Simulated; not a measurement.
**Molecular dynamics, with input and output: C$_{4}$H$_{2}$F$_{4}$ (part 1 of 2)**

- system: C$_{4}$H$_{2}$F$_{4}$, SMILES FC=CC(F)=C(F)F
- method: RKS BLYP/6-31G*

The geometry comes from this level: PBE0-D4/def2-TZVP. Figures and captions count atoms from 1; the log counts them from 0 in places.

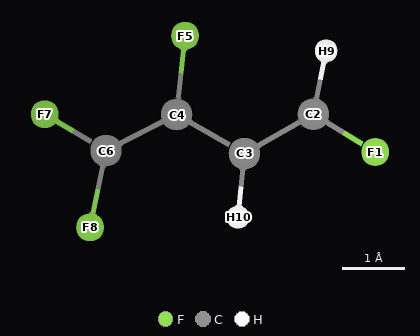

The structure as given in the input (ball-and-stick view, seen at a tilt; atoms are numbered from 1 in the order of the input). Bond lengths as drawn: C–C 1.33 to 1.44 Å, C–F 1.31 to 1.34 Å and C–H 1.08 Å.

## Results in brief

- outcome: finished
- mean temperature over the second half: 187 K
- trajectory: 50 steps, 25 fs
- ensemble: nve
- temperature in the input: 300 K
- time step: 0.5 fs
- potential energy (last step): −15042.8791 eV
- SCF solution under orbital rotations (last step): stable
- largest force (length of the vector) (last step): 2.744 eV/Å
- dipole moment (last step): 0.48 D
- hardware: 4 threads of AMD EPYC, 15 GiB of memory available, shared host
- wall time: 24 s (CPU time 88 s)
- peak memory: 0.17 GiB

So short a trajectory is not equilibrated.

## Input
```yaml
crystal:
  periodic: [false, false, false]
  atoms:
    - {symbol: F, position_ang: [-1.366548, -1.481386, -2.193899]}
    - {symbol: C, position_ang: [-0.553142, -0.587555, -1.634887]}
    - {symbol: C, position_ang: [-0.439418, -0.496947, -0.316016]}
    - {symbol: C, position_ang: [0.428721, 0.455982, 0.318096]}
    - {symbol: F, position_ang: [1.136244, 1.268741, -0.477924]}
    - {symbol: C, position_ang: [0.586087, 0.595704, 1.632577]}
    - {symbol: F, position_ang: [1.380163, 1.467995, 2.195074]}
    - {symbol: F, position_ang: [-0.048244, -0.137820, 2.517041]}
    - {symbol: H, position_ang: [-0.026640, 0.021125, -2.358923]}
    - {symbol: H, position_ang: [-1.014124, -1.157138, 0.321661]}
basis:
  gaussian: {orbitals: "6-31G*"}
hamiltonian: {xc: {name: BLYP}}
md: {timestep: 0.5 fs, n_steps: 50, ensemble: nve, temperature: 300, initial_velocities: maxwell_boltzmann, seed: 161}
```

Run as:
```bash
dft run in.yaml --threads 4 --pin off --events-out ev --progress --plain --max-ram 11315MiB
```

## The program's output
```
Functional definition: BLYP
  name "BLYP"
  cite "Becke, Phys. Rev. A 38, 3098 (1988) doi:10.1103/PhysRevA.38.3098"
  cite "Lee, Yang & Parr, Phys. Rev. B 37, 785 (1988) doi:10.1103/PhysRevB.37.785"
  parameter beta = 0.0042
  parameter a = 0.04918
  parameter b = 0.132
  parameter c = 0.2533
  parameter d = 0.349
  exchange = b88_x(beta = beta)
  correlation = lyp_c(a = a, b = b, c = c, d = d)
1244 factors; their error is unknown
mean field evaluation 1: about -15037.2694 eV, gradient 5.2e1 eV
mean field evaluation 2: about -15029.7782 eV, gradient 7.3e1 eV
mean field evaluation 4: about -15043.0199 eV, gradient 6.1e0 eV
mean field evaluation 8: about -15043.1077 eV, gradient 9.9e-2 eV
mean field evaluation 16: about -15042.9957 eV, gradient 5.8e-4 eV
mean field -15042.99569307 eV, -552.8198952115 hartree, gradient 4.2e-5 eV, S^2 0.000000; 0 other end points of the search recorded, 0 dependent functions left out
the calculation of the forces begins
reference -15042.99592398 eV, -552.8199036975 hartree; 31, 31 occupied and 93, 93 virtual orbitals, 1244 factors
md step     0: t =     0.00 fs  T =   300.0 K  F+E_penalty+E_count = -15042.99569307 eV  E_kin = 0.310224 eV  conserved = -15042.68546907 eV  (31 SCF iters)
these checks for a lower state are left out or cut short: starts, cluster_reference, orbital_swaps, neighbouring_geometries, increment
1244 factors; their error is unknown
mean field -15042.99506060 eV, -552.8198719689 hartree, gradient 1.3e-5 eV, S^2 0.000000; 0 other end points of the search recorded, 0 dependent functions left out
the calculation of the forces begins
reference -15042.99529161 eV, -552.8198804581 hartree; 31, 31 occupied and 93, 93 virtual orbitals, 1244 factors
md step     1: t =     0.50 fs  T =   299.4 K  F+E_penalty+E_count = -15042.99506060 eV  E_kin = 0.309629 eV  conserved = -15042.68543197 eV  (34 SCF iters)
[... from here on the SCF iterations and repeated set-up lines of each step are left out, up to the last step ...]
md step     2: t =     1.00 fs  T =   291.3 K  F+E_penalty+E_count = -15042.98652600 eV  E_kin = 0.301269 eV  conserved = -15042.68525685 eV  (34 SCF iters)
md step     3: t =     1.50 fs  T =   278.2 K  F+E_penalty+E_count = -15042.97273589 eV  E_kin = 0.287729 eV  conserved = -15042.68500672 eV  (34 SCF iters)
md step     4: t =     2.00 fs  T =   263.8 K  F+E_penalty+E_count = -15042.95756724 eV  E_kin = 0.272817 eV  conserved = -15042.68475035 eV  (34 SCF iters)
md step     5: t =     2.50 fs  T =   251.9 K  F+E_penalty+E_count = -15042.94504163 eV  E_kin = 0.260495 eV  conserved = -15042.68454636 eV  (34 SCF iters)
md step     6: t =     3.00 fs  T =   245.6 K  F+E_penalty+E_count = -15042.93837915 eV  E_kin = 0.253944 eV  conserved = -15042.68443562 eV  (35 SCF iters)
md step     7: t =     3.50 fs  T =   246.5 K  F+E_penalty+E_count = -15042.93932481 eV  E_kin = 0.254884 eV  conserved = -15042.68444066 eV  (34 SCF iters)
md step     8: t =     4.00 fs  T =   254.6 K  F+E_penalty+E_count = -15042.94779118 eV  E_kin = 0.263229 eV  conserved = -15042.68456230 eV  (34 SCF iters)
md step     9: t =     4.50 fs  T =   267.9 K  F+E_penalty+E_count = -15042.96185252 eV  E_kin = 0.277074 eV  conserved = -15042.68477831 eV  (34 SCF iters)
md step    10: t =     5.00 fs  T =   283.4 K  F+E_penalty+E_count = -15042.97811904 eV  E_kin = 0.293078 eV  conserved = -15042.68504134 eV  (35 SCF iters)
md step    11: t =     5.50 fs  T =   297.1 K  F+E_penalty+E_count = -15042.99251072 eV  E_kin = 0.307229 eV  conserved = -15042.68528137 eV  (35 SCF iters)
md step    12: t =     6.00 fs  T =   305.5 K  F+E_penalty+E_count = -15043.00137223 eV  E_kin = 0.315953 eV  conserved = -15042.68541900 eV  (35 SCF iters)
md step    13: t =     6.50 fs  T =   306.9 K  F+E_penalty+E_count = -15043.00270123 eV  E_kin = 0.317308 eV  conserved = -15042.68539364 eV  (35 SCF iters)
md step    14: t =     7.00 fs  T =   301.6 K  F+E_penalty+E_count = -15042.99703708 eV  E_kin = 0.311835 eV  conserved = -15042.68520205 eV  (35 SCF iters)
md step    15: t =     7.50 fs  T =   292.5 K  F+E_penalty+E_count = -15042.98743768 eV  E_kin = 0.302514 eV  conserved = -15042.68492370 eV  (35 SCF iters)
md step    16: t =     8.00 fs  T =   283.8 K  F+E_penalty+E_count = -15042.97821843 eV  E_kin = 0.293522 eV  conserved = -15042.68469645 eV  (34 SCF iters)
md step    17: t =     8.50 fs  T =   278.7 K  F+E_penalty+E_count = -15042.97284541 eV  E_kin = 0.288202 eV  conserved = -15042.68464309 eV  (35 SCF iters)
md step    18: t =     9.00 fs  T =   277.8 K  F+E_penalty+E_count = -15042.97210670 eV  E_kin = 0.287318 eV  conserved = -15042.68478896 eV  (55 SCF iters)
md step    19: t =     9.50 fs  T =   279.2 K  F+E_penalty+E_count = -15042.97372937 eV  E_kin = 0.288681 eV  conserved = -15042.68504801 eV  (35 SCF iters)
md step    20: t =    10.00 fs  T =   278.9 K  F+E_penalty+E_count = -15042.97366142 eV  E_kin = 0.288379 eV  conserved = -15042.68528237 eV  (34 SCF iters)
md step    21: t =    10.50 fs  T =   273.4 K  F+E_penalty+E_count = -15042.96814088 eV  E_kin = 0.282753 eV  conserved = -15042.68538830 eV  (35 SCF iters)
md step    22: t =    11.00 fs  T =   261.1 K  F+E_penalty+E_count = -15042.95532673 eV  E_kin = 0.269992 eV  conserved = -15042.68533475 eV  (35 SCF iters)
md step    23: t =    11.50 fs  T =   242.4 K  F+E_penalty+E_count = -15042.93584454 eV  E_kin = 0.250690 eV  conserved = -15042.68515499 eV  (34 SCF iters)
md step    24: t =    12.00 fs  T =   219.9 K  F+E_penalty+E_count = -15042.91233663 eV  E_kin = 0.227423 eV  conserved = -15042.68491389 eV  (35 SCF iters)
md step    25: t =    12.50 fs  T =   197.1 K  F+E_penalty+E_count = -15042.88849355 eV  E_kin = 0.203819 eV  conserved = -15042.68467483 eV  (35 SCF iters)
md step    26: t =    13.00 fs  T =   177.5 K  F+E_penalty+E_count = -15042.86803473 eV  E_kin = 0.183546 eV  conserved = -15042.68448922 eV  (35 SCF iters)
md step    27: t =    13.50 fs  T =   163.9 K  F+E_penalty+E_count = -15042.85387839 eV  E_kin = 0.169489 eV  conserved = -15042.68438949 eV  (35 SCF iters)
md step    28: t =    14.00 fs  T =   157.8 K  F+E_penalty+E_count = -15042.84759730 eV  E_kin = 0.163206 eV  conserved = -15042.68439161 eV  (35 SCF iters)
md step    29: t =    14.50 fs  T =   159.2 K  F+E_penalty+E_count = -15042.84915371 eV  E_kin = 0.164659 eV  conserved = -15042.68449495 eV  (35 SCF iters)
md step    30: t =    15.00 fs  T =   166.6 K  F+E_penalty+E_count = -15042.85691096 eV  E_kin = 0.172229 eV  conserved = -15042.68468190 eV  (35 SCF iters)
md step    31: t =    15.50 fs  T =   177.0 K  F+E_penalty+E_count = -15042.86793505 eV  E_kin = 0.183020 eV  conserved = -15042.68491491 eV  (35 SCF iters)
md step    32: t =    16.00 fs  T =   187.1 K  F+E_penalty+E_count = -15042.87861844 eV  E_kin = 0.193482 eV  conserved = -15042.68513612 eV  (35 SCF iters)
md step    33: t =    16.50 fs  T =   193.7 K  F+E_penalty+E_count = -15042.88561392 eV  E_kin = 0.200339 eV  conserved = -15042.68527466 eV  (35 SCF iters)
md step    34: t =    17.00 fs  T =   195.0 K  F+E_penalty+E_count = -15042.88693470 eV  E_kin = 0.201666 eV  conserved = -15042.68526835 eV  (35 SCF iters)
md step    35: t =    17.50 fs  T =   191.2 K  F+E_penalty+E_count = -15042.88286367 eV  E_kin = 0.197761 eV  conserved = -15042.68510265 eV  (35 SCF iters)
md step    36: t =    18.00 fs  T =   185.0 K  F+E_penalty+E_count = -15042.87612499 eV  E_kin = 0.191289 eV  conserved = -15042.68483611 eV  (35 SCF iters)
md step    37: t =    18.50 fs  T =   180.2 K  F+E_penalty+E_count = -15042.87091821 eV  E_kin = 0.186323 eV  conserved = -15042.68459533 eV  (35 SCF iters)
md step    38: t =    19.00 fs  T =   180.3 K  F+E_penalty+E_count = -15042.87097337 eV  E_kin = 0.186462 eV  conserved = -15042.68451138 eV  (35 SCF iters)
md step    39: t =    19.50 fs  T =   186.6 K  F+E_penalty+E_count = -15042.87758576 eV  E_kin = 0.192951 eV  conserved = -15042.68463493 eV  (35 SCF iters)
md step    40: t =    20.00 fs  T =   197.2 K  F+E_penalty+E_count = -15042.88885534 eV  E_kin = 0.203953 eV  conserved = -15042.68490220 eV  (35 SCF iters)
md step    41: t =    20.50 fs  T =   208.4 K  F+E_penalty+E_count = -15042.90063876 eV  E_kin = 0.215460 eV  conserved = -15042.68517873 eV  (35 SCF iters)
md step    42: t =    21.00 fs  T =   215.9 K  F+E_penalty+E_count = -15042.90857123 eV  E_kin = 0.223227 eV  conserved = -15042.68534413 eV  (35 SCF iters)
md step    43: t =    21.50 fs  T =   217.2 K  F+E_penalty+E_count = -15042.90992777 eV  E_kin = 0.224581 eV  conserved = -15042.68534704 eV  (34 SCF iters)
md step    44: t =    22.00 fs  T =   212.0 K  F+E_penalty+E_count = -15042.90447239 eV  E_kin = 0.219264 eV  conserved = -15042.68520820 eV  (34 SCF iters)
md step    45: t =    22.50 fs  T =   202.3 K  F+E_penalty+E_count = -15042.89421030 eV  E_kin = 0.209222 eV  conserved = -15042.68498875 eV  (34 SCF iters)
md step    46: t =    23.00 fs  T =   191.2 K  F+E_penalty+E_count = -15042.88247582 eV  E_kin = 0.197718 eV  conserved = -15042.68475792 eV  (34 SCF iters)
md step    47: t =    23.50 fs  T =   182.1 K  F+E_penalty+E_count = -15042.87285200 eV  E_kin = 0.188279 eV  conserved = -15042.68457273 eV  (35 SCF iters)
md step    48: t =    24.00 fs  T =   177.7 K  F+E_penalty+E_count = -15042.86824912 eV  E_kin = 0.183778 eV  conserved = -15042.68447133 eV  (34 SCF iters)
md step    49: t =    24.50 fs  T =   179.7 K  F+E_penalty+E_count = -15042.87027466 eV  E_kin = 0.185803 eV  conserved = -15042.68447207 eV  (34 SCF iters)
these checks for a lower state are left out or cut short: starts, cluster_reference, orbital_swaps, neighbouring_geometries, increment
1244 factors; their error is unknown
mean field -15042.87892081 eV, -552.8156039102 hartree, gradient 1.8e-5 eV, S^2 0.000000; 0 other end points of the search recorded, 0 dependent functions left out
the calculation of the forces begins
reference -15042.87914841 eV, -552.8156122744 hartree; 31, 31 occupied and 93, 93 virtual orbitals, 1244 factors
1244 factors; their error is unknown
mean field evaluation 416: about -15042.8786 eV, gradient 3.7e-1 eV
mean field -15042.87892081 eV, -552.8156039102 hartree, gradient 1.7e-5 eV, S^2 0.000000; 1 other end points of the search recorded, 0 dependent functions left out
the calculation of the forces begins
reference -15042.87914841 eV, -552.8156122744 hartree; 31, 31 occupied and 93, 93 virtual orbitals, 1244 factors
md step    50: t =    25.00 fs  T =   187.9 K  F+E_penalty+E_count = -15042.87892081 eV  E_kin = 0.194345 eV  conserved = -15042.68457539 eV  (56 SCF iters)
```

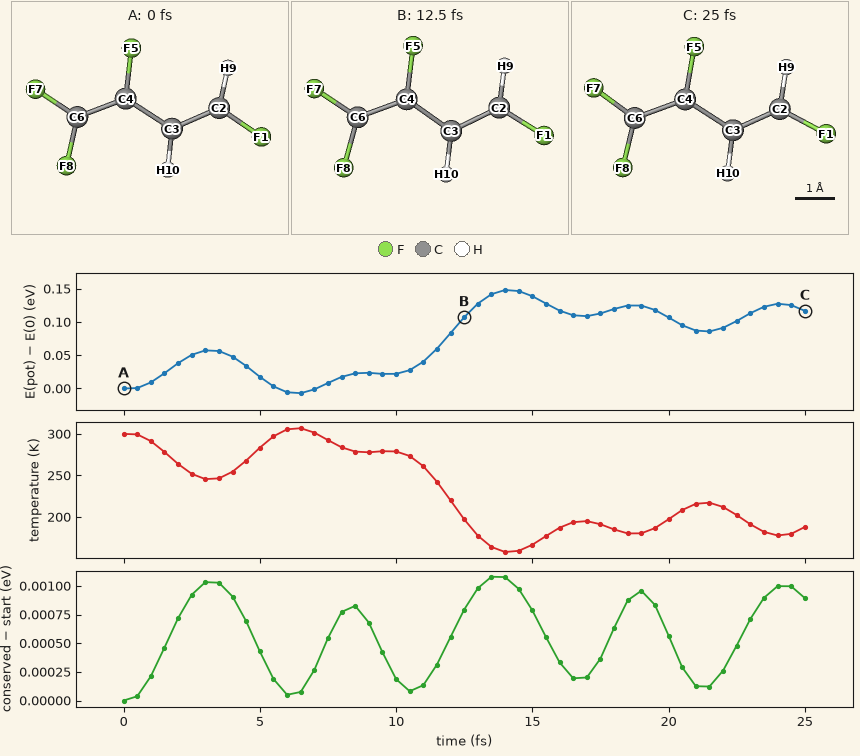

Frames of the molecular dynamics (ball-and-stick, seen at a tilt) above the curves, on which the letters mark them. The trajectory kept here has 51 frames over 25 fs. The temperature starts at 300 K, ranges from 158 to 307 K and averages 187 K over the second half. The potential energy ends 0.117 eV above its first value. The conserved quantity stays within 0.0011 eV. After an unweighted best fit of the last frame on the first, the root-mean-square displacement is 0.10 Å, and F1 has moved furthest (0.20 Å).

```
Total energy: -15042.87914841 eV, -552.8156122744 hartree
Atom 0 at    -1.301771    -1.516070    -2.337322 Å, force    -0.510681    -0.195197     0.521908 eV/Å
Atom 1 at    -0.656599    -0.568796    -1.617607 Å, force     0.795806     0.625637    -2.097562 eV/Å
Atom 2 at    -0.503578    -0.515626    -0.304037 Å, force    -0.186381    -0.583000     2.675252 eV/Å
Atom 3 at     0.427180     0.440627     0.343981 Å, force    -0.510028     0.085443     0.073967 eV/Å
Atom 4 at     1.118999     1.269692    -0.559282 Å, force    -0.408879    -0.643181     1.250988 eV/Å
Atom 5 at     0.600865     0.602125     1.708785 Å, force    -0.243406    -0.137045    -2.008010 eV/Å
Atom 6 at     1.459641     1.481125     2.213715 Å, force     0.140210     0.105510     0.357013 eV/Å
Atom 7 at    -0.067522    -0.114250     2.634020 Å, force     0.231863     0.170972    -0.262016 eV/Å
Atom 8 at    -0.168705     0.138164    -2.306363 Å, force    -0.035408    -0.104656     0.250909 eV/Å
Atom 9 at    -1.063017    -1.224591     0.384434 Å, force     0.726906     0.675518    -0.762450 eV/Å
Dipole moment:    -0.055034    -0.031314     0.076946 e Å
```

## Trajectory as extended XYZ (Å, eV, eV/Å), 20 of the 51 frames kept, from step=0 to step=50
```
10
Properties=species:S:1:pos:R:3:forces:R:3 step=0 time_fs=0.0 energy=-15042.99569 temperature=300.0
F    -1.3665   -1.4814   -2.1939   -0.7333  -0.8032  -0.6001
C    -0.5531   -0.5876   -1.6349    0.3253   0.3788  -0.5431
C    -0.4394   -0.4969   -0.3160    0.0452   0.0271   0.8338
C     0.4287    0.4560    0.3181   -0.5210  -0.5760  -0.2377
F     1.1362    1.2687   -0.4779    0.7194   0.8272  -0.8284
C     0.5861    0.5957    1.6326   -0.0347  -0.0343  -0.1605
F     1.3802    1.4680    2.1951    1.0081   1.1105   0.5924
F    -0.0482   -0.1378    2.5170   -0.8114  -0.9341   0.9864
H    -0.0266    0.0211   -2.3589    0.1750   0.2021  -0.2342
H    -1.0141   -1.1571    0.3217   -0.1727  -0.1981   0.1914
10
Properties=species:S:1:pos:R:3:forces:R:3 step=3 time_fs=1.5 energy=-15042.97274 temperature=278.2
F    -1.3613   -1.4836   -2.2015   -0.5800  -0.6207  -0.5345
C    -0.5571   -0.5835   -1.6256    0.2083   0.3051  -1.6559
C    -0.4520   -0.4985   -0.3202   -0.0911  -0.3873   2.5073
C     0.4376    0.4547    0.3097   -0.8815  -0.8300   0.4807
F     1.1352    1.2704   -0.4835    0.8011   0.8918  -0.9046
C     0.5867    0.5972    1.6361   -0.2580  -0.2937  -0.7177
F     1.3814    1.4651    2.1949    1.1315   1.2360   0.6819
F    -0.0491   -0.1358    2.5277   -0.7030  -0.8089   0.7585
H    -0.0237    0.0436   -2.3442   -0.0186  -0.0204  -0.0378
H    -1.0210   -1.1862    0.3563    0.3913   0.5280  -0.5778
```
